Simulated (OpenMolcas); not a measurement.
## At⁵⁺: multiconfigurational calculation

System: At⁵⁺.
Method: state-averaged SS-RASPT2, IPEA shift 0.25, imaginary shift 0.1 hartree, closed shells 5d correlated, active space 2 electrons in the shells 6s 6p 6d; RAS3 6d with at most 2 electrons, basis ANO-RCC-VQZP, DKH2 scalar Hamiltonian, spin-orbit coupling by RASSI with atomic mean-field integrals (OpenMolcas).

### The program's output (extracts)
```
--- CASPT2 ---
Orbital specifications:
      -----------------------

      Symmetry species                           1   2
                                                ag  au
      Frozen orbitals                           15  19
      Inactive orbitals                          5   0
      Active orbitals                            6   3
      Secondary orbitals                        40  30
      Deleted orbitals                           0   0
      Number of basis functions                 66  52
Type of calculation                        MS-CASPT2
      Fock operator                              state-specific
      IPEA shift                                 0.25
      Real shift                                 0.00
      Imaginary shift                            0.10
      The input orbitals will be transformed to quasi-canonical
Reference energy:      -22839.2297303205
      E2 (Non-variational):      -0.4074703821
      Shift correction:          -0.0001170162
      E2 (Variational):          -0.4075873983
      Total energy:          -22839.6373177188
      Residual norm:              0.0000002040
      Reference weight:           0.94279
      Contributions to the CASPT2 correlation energy
      Active & Virtual Only:         -0.0011603393
      One Inactive Excited:          -0.1013486285
      Two Inactive Excited:          -0.3049614143
Reference energy:      -22839.2297303205
      E2 (Non-variational):      -0.4074703879
      Shift correction:          -0.0001170162
      E2 (Variational):          -0.4075874041
      Total energy:          -22839.6373177246
      Residual norm:              0.0000002040
      Reference weight:           0.94279
      Contributions to the CASPT2 correlation energy
      Active & Virtual Only:         -0.0011603394
      One Inactive Excited:          -0.1013486342
      Two Inactive Excited:          -0.3049614143
::    CASPT2 Root  1     Total energy: -22839.63731772
::    CASPT2 Root  2     Total energy: -22839.63731772
::    CASPT2 Root  3     Total energy: -22839.63731774
::    MS-CASPT2 Root  1     Total energy: -22839.63731774
::    MS-CASPT2 Root  2     Total energy: -22839.63731772
::    MS-CASPT2 Root  3     Total energy: -22839.63731772
--- CASPT2 ---
Orbital specifications:
      -----------------------

      Symmetry species                           1   2
                                                ag  au
      Frozen orbitals                           15  19
      Inactive orbitals                          5   0
      Active orbitals                            6   3
      Secondary orbitals                        40  30
      Deleted orbitals                           0   0
      Number of basis functions                 66  52
Type of calculation                        MS-CASPT2
      Fock operator                              state-specific
      IPEA shift                                 0.25
      Real shift                                 0.00
      Imaginary shift                            0.10
      The input orbitals will be transformed to quasi-canonical
Reference energy:      -22840.3917699332
      E2 (Non-variational):      -0.4282215666
      Shift correction:          -0.0001004103
      E2 (Variational):          -0.4283219768
      Total energy:          -22840.8200919101
      Residual norm:              0.0000007324
      Reference weight:           0.94336
      Contributions to the CASPT2 correlation energy
      Active & Virtual Only:         -0.0058093028
      One Inactive Excited:          -0.1185595231
      Two Inactive Excited:          -0.3038527406
Reference energy:      -22839.2635075139
      E2 (Non-variational):      -0.3795624600
      Shift correction:          -0.0000954814
      E2 (Variational):          -0.3796579414
      Total energy:          -22839.6431654553
      Residual norm:              0.0000006930
      Reference weight:           0.94986
      Contributions to the CASPT2 correlation energy
      Active & Virtual Only:         -0.0014088277
      One Inactive Excited:          -0.0737599911
      Two Inactive Excited:          -0.3043936412
::    CASPT2 Root  1     Total energy: -22840.82009191
::    CASPT2 Root  2     Total energy: -22839.64316546
::    CASPT2 Root  3     Total energy: -22839.64327668
::    CASPT2 Root  4     Total energy: -22839.64327581
::    CASPT2 Root  5     Total energy: -22839.64327455
::    CASPT2 Root  6     Total energy: -22839.64327360
::    CASPT2 Root  7     Total energy: -22839.52402335
::    MS-CASPT2 Root  1     Total energy: -22840.82275182
::    MS-CASPT2 Root  2     Total energy: -22839.64328006
::    MS-CASPT2 Root  3     Total energy: -22839.64327624
::    MS-CASPT2 Root  4     Total energy: -22839.64327400
::    MS-CASPT2 Root  5     Total energy: -22839.64327099
::    MS-CASPT2 Root  6     Total energy: -22839.64316587
::    MS-CASPT2 Root  7     Total energy: -22839.52136236
--- CASPT2 ---
Orbital specifications:
      -----------------------

      Symmetry species                           1   2
                                                ag  au
      Frozen orbitals                           15  19
      Inactive orbitals                          5   0
      Active orbitals                            6   3
      Secondary orbitals                        40  30
      Deleted orbitals                           0   0
      Number of basis functions                 66  52
Type of calculation                        MS-CASPT2
      Fock operator                              state-specific
      IPEA shift                                 0.25
      Real shift                                 0.00
      Imaginary shift                            0.10
      The input orbitals will be transformed to quasi-canonical
Reference energy:      -22839.8823305859
      E2 (Non-variational):      -0.3930162902
      Shift correction:          -0.0000874022
      E2 (Variational):          -0.3931036925
      Total energy:          -22840.2754342783
      Residual norm:              0.0000007682
      Reference weight:           0.94939
      Contributions to the CASPT2 correlation energy
      Active & Virtual Only:         -0.0009387048
      One Inactive Excited:          -0.0879217690
      Two Inactive Excited:          -0.3041558164
Reference energy:      -22839.8823305831
      E2 (Non-variational):      -0.3930163150
      Shift correction:          -0.0000874023
      E2 (Variational):          -0.3931037174
      Total energy:          -22840.2754343005
      Residual norm:              0.0000007682
      Reference weight:           0.94939
      Contributions to the CASPT2 correlation energy
      Active & Virtual Only:         -0.0009387049
      One Inactive Excited:          -0.0879217938
      Two Inactive Excited:          -0.3041558164
::    CASPT2 Root  1     Total energy: -22840.27543428
::    CASPT2 Root  2     Total energy: -22840.27543430
::    CASPT2 Root  3     Total energy: -22840.27543430
::    MS-CASPT2 Root  1     Total energy: -22840.27543430
::    MS-CASPT2 Root  2     Total energy: -22840.27543430
::    MS-CASPT2 Root  3     Total energy: -22840.27543428
--- CASPT2 ---
Orbital specifications:
      -----------------------

      Symmetry species                           1   2
                                                ag  au
      Frozen orbitals                           15  19
      Inactive orbitals                          5   0
      Active orbitals                            6   3
      Secondary orbitals                        40  30
      Deleted orbitals                           0   0
      Number of basis functions                 66  52
Type of calculation                        MS-CASPT2
      Fock operator                              state-specific
      IPEA shift                                 0.25
      Real shift                                 0.00
      Imaginary shift                            0.10
      The input orbitals will be transformed to quasi-canonical
Reference energy:      -22839.7102574338
      E2 (Non-variational):      -0.4474026058
      Shift correction:          -0.0001476424
      E2 (Variational):          -0.4475502482
      Total energy:          -22840.1578076820
      Residual norm:              0.0000001520
      Reference weight:           0.93404
      Contributions to the CASPT2 correlation energy
      Active & Virtual Only:         -0.0065744469
      One Inactive Excited:          -0.1367002977
      Two Inactive Excited:          -0.3041278612
Reference energy:      -22839.7102574311
      E2 (Non-variational):      -0.4474026288
      Shift correction:          -0.0001476425
      E2 (Variational):          -0.4475502714
      Total energy:          -22840.1578077024
      Residual norm:              0.0000001520
      Reference weight:           0.93404
      Contributions to the CASPT2 correlation energy
      Active & Virtual Only:         -0.0065744485
      One Inactive Excited:          -0.1367003192
      Two Inactive Excited:          -0.3041278612
::    CASPT2 Root  1     Total energy: -22840.15780768
::    CASPT2 Root  2     Total energy: -22840.15780770
::    CASPT2 Root  3     Total energy: -22840.15780770
::    MS-CASPT2 Root  1     Total energy: -22840.15780770
::    MS-CASPT2 Root  2     Total energy: -22840.15780770
::    MS-CASPT2 Root  3     Total energy: -22840.15780768
```

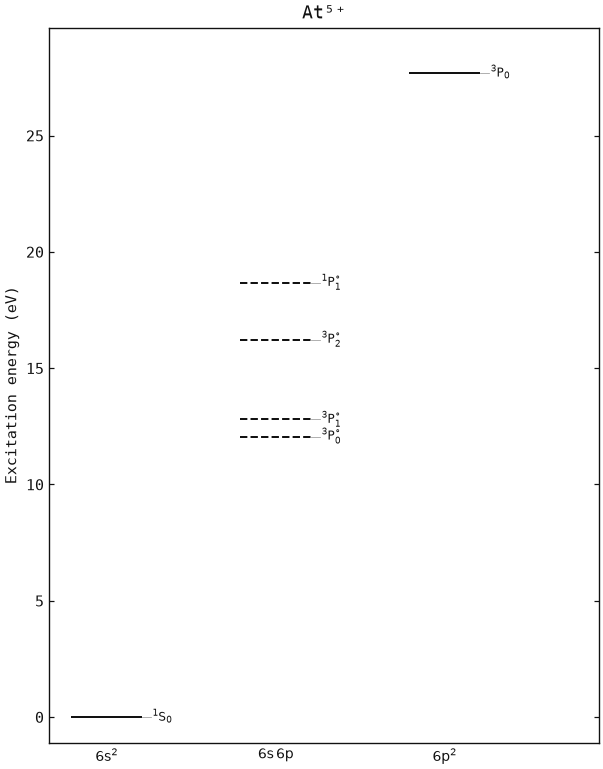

Level diagram of At⁵⁺ (astatine, Z = 85). The lowest level is 6s² ¹S₀. The first excited level, 6s 6p ³P°₀, lies at 12.1 eV. It is also the lowest level of opposite parity. The leading LS term holds 93 % of a level on average, 100 % of the ground level. Spin-orbit coupling puts the ground level 0.00780 eV below the lowest spin-free term.

```tsv
Configuration	Level	E (eV)
6s²	¹S₀	0
6s 6p	³P°₀	12.05
6s 6p	³P°₁	12.79
6s 6p	³P°₂	16.22
6s 6p	¹P°₁	18.68
6p²	³P₀	27.70
```

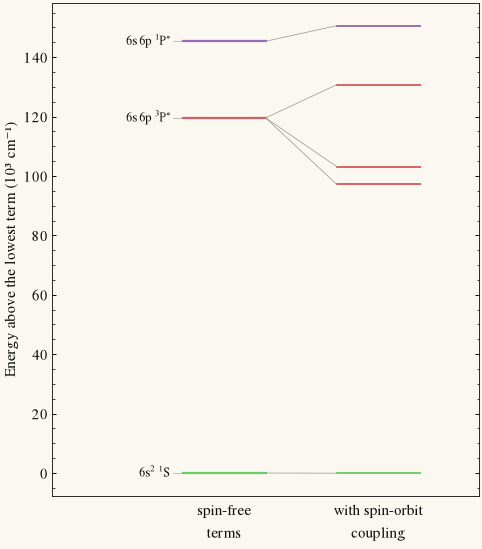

Terms of At⁵⁺ without and with spin-orbit coupling; the J values are left off. 6s² ¹S (at 0) gives the one level J = 0; 6s 6p ³P° (at 120,000 cm⁻¹) splits over 33,600 cm⁻¹ into J = 0, 1, 2 from the bottom up (normal); 6s 6p ¹P° (at 145,000 cm⁻¹) gives the one level J = 1. The ground level lies 62.9 cm⁻¹ below the lowest term.

### Input file
```
&GATEWAY
Coord
1

At 0.0 0.0 0.0
Basis=ANO-RCC-VQZP
Group=XYZ
NoMove
AngMom=0.0 0.0 0.0
AMFI
&SEWARD
&RASSCF
FileOrb=start.orb
Symmetry=1
Spin=3
nActEl=2 0 0
Inactive=20 19
Ras2=1 3
CIRoot=3 3 1
SDav=3
CIMx=300
Iter=120 100
PrWF=0.3
OrbListing=Nothing
MaxOrb=0
Atom
>>> COPY $Project.JobIph JOBPRE
&RASSCF
FileOrb=start.orb
Symmetry=1
Spin=3
nActEl=2 0 2
Inactive=20 19
Ras2=1 3
Ras3=5 0
CIRoot=3 3 1
SDav=18
CIMx=300
Iter=120 100
PrWF=0.3
OrbListing=Nothing
MaxOrb=0
Thrs=2.0e-7 1.0e-1 5.0e-4
Atom
>>> COPY $Project.JobIph JOB001
&RASSCF
FileOrb=start.orb
Symmetry=1
Spin=1
nActEl=2 0 2
Inactive=20 19
Ras2=1 3
Ras3=5 0
CIRoot=7 7 1
SDav=27
CIMx=300
Iter=120 100
PrWF=0.3
OrbListing=Nothing
MaxOrb=0
Thrs=2.0e-7 1.0e-1 5.0e-4
Atom
>>> COPY $Project.JobIph JOB002
&RASSCF
FileOrb=start.orb
Symmetry=2
Spin=3
nActEl=2 0 2
Inactive=20 19
Ras2=1 3
Ras3=5 0
CIRoot=3 3 1
SDav=18
CIMx=300
Iter=120 100
PrWF=0.3
OrbListing=Nothing
MaxOrb=0
Thrs=2.0e-7 1.0e-1 5.0e-4
Atom
>>> COPY $Project.JobIph JOB003
&RASSCF
FileOrb=start.orb
Symmetry=2
Spin=1
nActEl=2 0 2
Inactive=20 19
Ras2=1 3
Ras3=5 0
CIRoot=3 3 1
SDav=18
CIMx=300
Iter=120 100
PrWF=0.3
OrbListing=Nothing
MaxOrb=0
Thrs=2.0e-7 1.0e-1 5.0e-4
Atom
>>> COPY $Project.JobIph JOB004
&RASSI
NrOfJobIphs=4 3 7 3 3
1 2 3
1 2 3 4 5 6 7
1 2 3
1 2 3
IphNames
JOB001
JOB002
JOB003
JOB004
EJob
SpinOrbit
DIPRint=1.0
SOCoupling=1000.0
Subsets=2
MEES
Property=10
'ANGMOM' 1 'ANGMOM' 2 'ANGMOM' 3 'MLTPL  1' 1 'MLTPL  1' 2 'MLTPL  1' 3
'AMFI' 1 'AMFI' 2 'AMFI' 3 'MLTPL  2' 6
SOProperty=3
'ANGMOM' 1 'ANGMOM' 2 'ANGMOM' 3
>>> COPY JOB001 $Project.JobIph
&CASPT2
Multistate=3 1 2 3
Frozen=15 19
IPEA=0.25
Imaginary=0.1
MaxIter=60
WThr=0.0 0.3 0.05
PrWF=0.5
NoMix
>>> COPY JOB002 $Project.JobIph
&CASPT2
Multistate=7 1 2 3 4 5 6 7
Frozen=15 19
IPEA=0.25
Imaginary=0.1
MaxIter=60
WThr=0.0 0.3 0.05
PrWF=0.5
NoMix
>>> COPY JOB003 $Project.JobIph
&CASPT2
Multistate=3 1 2 3
Frozen=15 19
IPEA=0.25
Imaginary=0.1
MaxIter=60
WThr=0.0 0.3 0.05
PrWF=0.5
NoMix
>>> COPY JOB004 $Project.JobIph
&CASPT2
Multistate=3 1 2 3
Frozen=15 19
IPEA=0.25
Imaginary=0.1
MaxIter=60
WThr=0.0 0.3 0.05
PrWF=0.5
NoMix
```

The file start.orb holds starting orbitals from an earlier step. A driver script formed the levels outside the program, from RASSI's spin-orbit matrix and the CASPT2 energies (for multi-state variants, the effective Hamiltonian), averaged over the components of each term or state. The log and the time are those of the CASPT2 step.

### Key numbers

- outcome: converged
- lowest level: 6s² ¹S₀
- first excited level: 6s 6p ³P°₀, 97,214 cm⁻¹
- energy of the lowest spin-free term: −22840.82009 hartree
- energy of the lowest spin-orbit level: −22840.82038 hartree
- CASPT2 correlation energy: −0.4283 hartree
- largest spread among components of a term: 24.4 cm⁻¹
- lowest reference weight: 0.931
- hardware: 1 CPU thread, shared host
- wall time: 14 s

### Remarks

The run is of multi-state type; this report uses its single-state energies. To bear in mind: extra active shells serve correlation only, their own levels not computed; spin-orbit splittings of 6p ions too small; only configurations of the active space are included.
